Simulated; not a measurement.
Single-point calculation, with input and output: ZnAu

- system: ZnAu (Pm-3m, 2 atoms in the cell)
- method: DFT, revPBE, plane waves, PAW, no spin polarisation

The structure derives from an entry of the Crystallography Open Database. Figures and captions count atoms from 1; the log counts them from 0 in places.

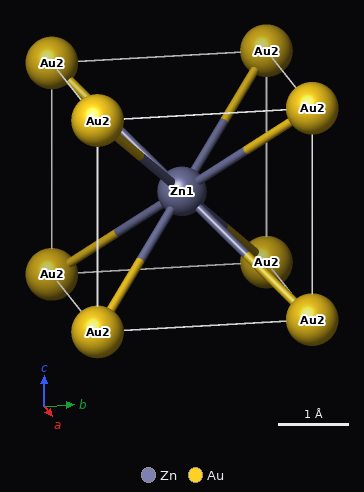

*The structure (ball-and-stick view of the cell of the calculation, seen slightly off an axis; atoms are numbered from 1 in the order of the input). An atom can appear more than once, as a periodic image.*

Near neighbours in the periodic cell (some may lie outside the picture): Zn has 8 Au at 2.73 Å; Au has 8 Zn at 2.73 Å.

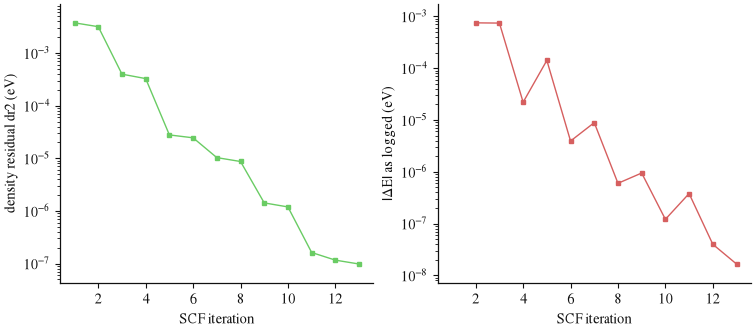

*Convergence of the self-consistent field: density residual dr2 and size of the energy change against the SCF iteration.*

The residual falls at every step.

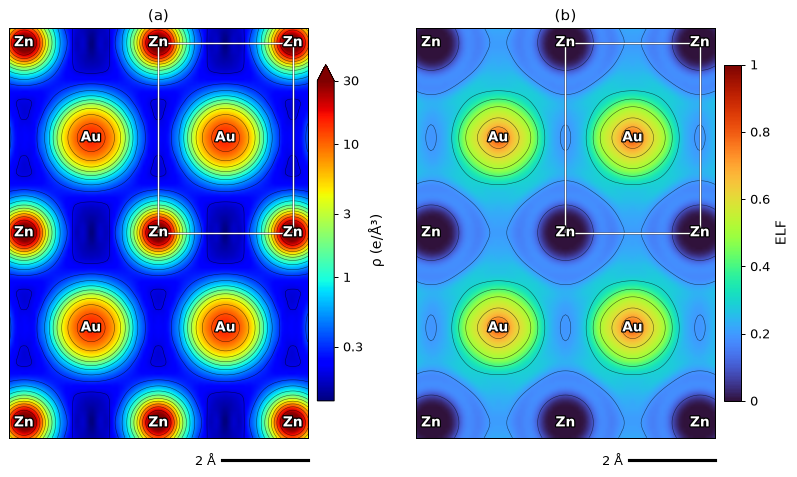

*(a) valence pseudo-density; (b) ELF on the (11̄0) plane of the conventional cell.*

Atoms in the plane: Zn and Au. Zn–Au (2.73 Å): the density is about 0.29 e/Å³ at the midpoint; the ELF is about 0.25 at the midpoint. Away from the nuclei the density in this plane falls to 0.12 e/Å³ at its lowest. The strong features right at Au lie inside the PAW spheres (semicore, d or f shells) and say nothing about bonding. Core electrons are frozen (PAW), so the fields are smoothed inside the atomic spheres.

These pictures come from the run below.

**Input file**
```yaml
crystal:
  lattice:
    - [3.1470014297, 0.0, 0.0]
    - [0.0, 3.1470014297, 0.0]
    - [0.0, 0.0, 3.1470014297]
  atoms:
    - { symbol: Zn, position: [0.5, 0.5, 0.5] }
    - { symbol: Au, position: [0.0, 0.0, 0.0] }
basis:
  ecutwfc: 420
  ecutrho_ratio: 4
kpoints:
  mp_grid: { grid: [10, 10, 10] }
hamiltonian:
  xc: revpbe
scf:
  occupations: { method: tetrahedron_uncorrected }
  mixing: { algorithm: broyden, beta: 0.05, ndim: 2 }
output:
  forces: true
  stress: true
  write_density: true
  write_potential: true
  elf: true
  volumetric_format: npy
```

Command:
```bash
dft run input.yaml --threads 4 --pin off --max-ram 9216MiB --backend cpu --events-out ev --progress --plain --runs-dir out
```

**Log**
```
Engine: dft, aarch64-unknown-linux-gnu
Pseudopotentials: kind: paw
Pseudopotential: Zn, paw, valence charge 12, recommended cutoff 420 eV (normal), Zn.paw
Pseudopotential: Au, paw, valence charge 19, recommended cutoff 420 eV (normal), Au.paw
Functional definition: revPBE
  parameter kappa = 1.245
  parameter beta = 0.06672455060314922
  exchange = pbe_x(kappa = kappa, mu = beta*pi^2/3)
  correlation = pbe_c(beta = beta)
Crystal: 2 atoms, lattice volume = 31.167 Å³
Basis set: ecut = 420 eV, 619 PW (Γ), exchange–correlation on 48×48×48 points (8 copies of the dense FFT grid, shifted against one another)
Bands: 20, of which v1, the nominal top of the filled ones, is band 16 counted from 1 (15 counted from 0)
Symmetry: 48 space group operations
Space group: Pm-3m (ITA 221), of the structure as read, at distance tolerance 3.1e-5 Å
k-points: 56 of 1000
Non-local potential: Zn, projectors of the file, l = 0: 2, l = 1: 2, l = 2: 3, l = 3: 1
Non-local potential: Au, projectors of the file, l = 0: 3, l = 1: 2, l = 2: 2, l = 3: 1
PAW form: soft (Blöchl's): semilocal exchange-correlation on the pseudo side does not see the compensation charge
PAW frozen core: Zn, regenerated for the run's functional, and the local potential with it (the file was generated under x = pbe(κ = 0.804, μ = 0.2195149727645171), c = pbe(β = 0.06672455060314922))
PAW frozen core: Au, regenerated for the run's functional, and the local potential with it (the file was generated under x = pbe(κ = 0.804, μ = 0.2195149727645171), c = pbe(β = 0.06672455060314922))
PAW one-centre angular grid: Zn, 590 points (default); XC on 64 Gauss nodes
PAW one-centre angular grid: Au, 590 points (default); XC on 64 Gauss nodes
Initial density: superposition of atomic densities (neutral atoms: chi_scale 0, normalization atom), corrected by the library's trained network
Initial wavefunctions: pseudopotential atomic-orbital guess
Functional: x = revpbe(κ = 1.245, μ = 0.2195149727645171), c = pbe(β = 0.06672455060314922)
SCF iter   1: F=—  HF=-16482.527288 eV  |F-HF|=—  |Δ(HF+E_count)|=         —  Δρ=3.88e-3  dr2=3.75e-3  ethr=1.77e-3  ⟨swp⟩=5.8  Hψ=4809  notcnv=0
preconditioner: auto → Kerker (q_TF=auto, 2.726 Å⁻¹)  [metal: no gap  n_scr=6 (ndim 2)  ℏωp=31.9 eV  f_vac=0.000]
SCF iter   2: F=—  HF=-16482.528036 eV  |F-HF|=—  |Δ(HF+E_count)|=   7.48e-4  Δρ=3.55e-3  dr2=3.17e-3  ethr=1.21e-5  ⟨swp⟩=2.0  Hψ=1989  notcnv=0  defer=5  κ⁻¹=1.0e0(r=1)
SCF iter   3: F=—  HF=-16482.527297 eV  |F-HF|=—  |Δ(HF+E_count)|=   7.40e-4  Δρ=1.06e-3  dr2=3.97e-4  ethr=1.02e-5  ⟨swp⟩=2.0  Hψ=1990  notcnv=0  defer=5  κ⁻¹=1.9e-3(r=2)
SCF iter   4: F=—  HF=-16482.527319 eV  |F-HF|=—  |Δ(HF+E_count)|=   2.20e-5  Δρ=1.04e-3  dr2=3.27e-4  ethr=1.28e-6  ⟨swp⟩=1.5  Hψ=1153  notcnv=0  defer=7  κ⁻¹=4.7e-4(r=2)
SCF iter   5: F=—  HF=-16482.527178 eV  |F-HF|=—  |Δ(HF+E_count)|=   1.41e-4  Δρ=4.40e-4  dr2=2.78e-5  ethr=1.06e-6  ⟨swp⟩=2.1  Hψ=1992  notcnv=0  defer=7  κ⁻¹=7.2e-2(r=2)
SCF iter   6: F=—  HF=-16482.527174 eV  |F-HF|=—  |Δ(HF+E_count)|=   3.92e-6  Δρ=4.26e-4  dr2=2.45e-5  ethr=8.97e-8  ⟨swp⟩=1.9  Hψ=1284  notcnv=0  defer=7  κ⁻¹=3.7e-4(r=2)
SCF iter   7: F=—  HF=-16482.527183 eV  |F-HF|=—  |Δ(HF+E_count)|=   8.88e-6  Δρ=2.32e-4  dr2=1.03e-5  ethr=7.89e-8  ⟨swp⟩=2.0  Hψ=2226  notcnv=0  defer=7  κ⁻¹=8.0e-2(r=2)
SCF iter   8: F=—  HF=-16482.527183 eV  |F-HF|=—  |Δ(HF+E_count)|=   5.99e-7  Δρ=2.09e-4  dr2=8.69e-6  ethr=3.31e-8  ⟨swp⟩=1.0  Hψ=1113  notcnv=0  defer=7  κ⁻¹=5.4e-3(r=2)
SCF iter   9: F=—  HF=-16482.527182 eV  |F-HF|=—  |Δ(HF+E_count)|=   9.46e-7  Δρ=6.70e-5  dr2=1.42e-6  ethr=2.80e-8  ⟨swp⟩=2.0  Hψ=2227  notcnv=0  defer=7  κ⁻¹=1.7e-2(r=2)
SCF iter  10: F=—  HF=-16482.527182 eV  |F-HF|=—  |Δ(HF+E_count)|=   1.21e-7  Δρ=6.02e-5  dr2=1.19e-6  ethr=4.57e-9  ⟨swp⟩=1.2  Hψ=1124  notcnv=0  defer=7  κ⁻¹=1.6e-3(r=2)
SCF iter  11: F=—  HF=-16482.527182 eV  |F-HF|=—  |Δ(HF+E_count)|=   3.80e-7  Δρ=2.94e-5  dr2=1.62e-7  ethr=3.83e-9  ⟨swp⟩=2.0  Hψ=1993  notcnv=0  defer=7  κ⁻¹=3.8e-5(r=2)
SCF iter  12: F=—  HF=-16482.527182 eV  |F-HF|=—  |Δ(HF+E_count)|=   3.99e-8  Δρ=2.44e-5  dr2=1.16e-7  ethr=3.23e-10  ⟨swp⟩=6.8  Hψ=6003  notcnv=0  κ⁻¹=2.1e-2(r=2)
SCF iter  13: F=-16482.527182 eV  HF=-16482.527182 eV  |F-HF|=6.11e-8  |Δ(HF+E_count)|=   1.66e-8  Δρ=2.20e-5  dr2=9.79e-8  ethr=3.23e-10  ⟨swp⟩=6.2  Hψ=5681  notcnv=0
SCF 1 converged in 13 iterations: F = -16482.527182 eV  dr2 = 9.79e-8
  greatest PAW one-centre occupation: 1.000 electrons in one spin orbital (limit 2), on the Au atom at site 1 (counted from 0), in its partial waves of l = 0
SCF converged after 13 iterations
Stability not checked: this state was not tested for a lower state beside it, because the mixer in use, unlike msr1, does not test its closes by its own steps (another_mixer; see scf.mixing.algorithm and scf.lower_state_search)
Free energy (F): -16482.527182 eV
Harris-Foulkes:  -16482.527182 eV  (|F-HF|=6.11e-8)
Internal energy: -16482.527054 eV  (E = F + TS)
E sigma→0 (E₀):  -16482.527182 eV
Entropy (-TS):   -0.000127 eV (-0.064 meV/atom)
Fermi energy:    17.163633 eV
--- Per-component energies (eV) ---
  E_band       = -163.729000
  E_kinetic    = 736.416672
  E_local      = -3250.214520  (includes V_loc(G=0)·N_el)
  E_nonlocal   = 685.457002
  E_hartree    = 1374.452914
  E_xc         = -366.617566
  E_vxc        = -328.198784  (∫ρ·V_xc dr)
  E_paw        = -11547.217443  (= ΣΔE_a)
  E_vpaw       = -756.100684  (= ΣTr[D̂ρ^β])
  E_aug_tail   = 0.001019  (compensation charges beyond the density's cutoff)
  E_ewald      = -4114.714052
  E_core_change = -0.091080  (= ΣΔE_core)
  E_smearing   = -0.000127  (= −TS)
  E_closure    = 0.000000  (closes the sum)
  Σ components = -16482.527182   (vs F -16482.527182, Δ=0.00e0)
--- Forces (eV/Å), atoms counted from 1 ---
  atom   1  Zn     0.00000000    -0.00000000     0.00000000
  atom   2  Au    -0.00000000     0.00000000     0.00000000
  max |Σ_I F_I| component: 1.08e-29 eV/Å
--- Stress (GPa, compression-positive) ---
        7.889019      -0.000000       0.000000
       -0.000000       7.889019       0.000000
        0.000000       0.000000       7.889019
  P = ⅓ Tr σ = 7.8890 GPa (78.890 kbar)
--- Band table (eV; the first three rows and the last of 56) ---
  k-point 0: bands = ["-89.0279", "-40.4665", "-40.4665", "-40.4665", "6.5450", "9.0393", "9.0393", "9.7387", "9.7387", "9.7387", "11.7052", "11.7052", "13.3890", "13.3890", "13.3890", "22.1647", "22.1647", "22.1647", "26.0856", "29.2013"]
  k-point 1: bands = ["-89.0278", "-40.4704", "-40.4662", "-40.4662", "6.7227", "9.0785", "9.0922", "9.7368", "9.7368", "9.7535", "11.6760", "11.7532", "13.2568", "13.2568", "13.3742", "20.8855", "22.4972", "22.4972", "26.8068", "29.0195"]
  k-point 2: bands = ["-89.0275", "-40.4806", "-40.4654", "-40.4654", "7.2395", "9.1866", "9.2285", "9.7332", "9.7332", "9.7929", "11.5940", "11.8775", "12.9351", "12.9351", "13.3346", "18.7287", "23.4192", "23.4192", "27.3701", "28.5652"]
  k-point 55: bands = ["-89.0250", "-40.5000", "-40.5000", "-40.5000", "9.4707", "9.4707", "9.4707", "10.0789", "10.0789", "10.6974", "10.6974", "10.6974", "14.0159", "14.0159", "18.6330", "20.7582", "20.9034", "20.9034", "20.9034", "23.0519"]
```

**File rho_z.tsv**
```
# z_ang	rho[e/angstrom^3]
# format = dft-planar-average/11
# lattice	3.147001430	0.000000000	0.000000000
# lattice	0.000000000	3.147001430	0.000000000
# lattice	0.000000000	0.000000000	3.147001430
# sites	2
# site	30	1.573500715	1.573500715	1.573500715
# site	79	0.000000000	0.000000000	0.000000000
0.000000	1.760610e0
0.131125	1.681010e0
0.262250	1.469269e0
0.393375	1.183787e0
0.524500	8.887184e-1
0.655625	6.362059e-1
0.786750	4.660435e-1
0.917875	4.007799e-1
1.049000	4.397228e-1
1.180126	6.166666e-1
1.311251	9.869856e-1
1.442376	1.449459e0
1.573501	1.673728e0
1.704626	1.449459e0
1.835751	9.869856e-1
1.966876	6.166666e-1
2.098001	4.397228e-1
2.229126	4.007799e-1
2.360251	4.660435e-1
2.491376	6.362059e-1
2.622501	8.887184e-1
2.753626	1.183787e0
2.884751	1.469269e0
3.015876	1.681010e0
```

**Results in brief**

```tsv
quantity	value
outcome	converged
space group (tolerance 0.01 Å)	Pm-3m (221)
electrons treated	31
free energy	−16482.5272 eV
Fermi energy	17.164 eV
pressure	7.89 GPa
largest force (length of the vector)	under 0.001 eV/Å
hardware	4 threads of Arm Neoverse V1, 24 GiB of memory available, shared host
wall time	1.2 s (CPU time 3.8 s)
peak memory	0.33 GiB
```

**Remarks**

Settings chosen away from the usual ones: scf.mixing.algorithm = "broyden", scf.mixing.beta = 0.05, scf.mixing.ndim = 2, hamiltonian.xc = "revpbe", scf.occupations.width = null, scf.occupations.method = "tetrahedron_uncorrected". Spin–orbit coupling is left out, which matters for Au. The cell is under a pressure of 7.9 GPa at this level, so it is not at its equilibrium volume.
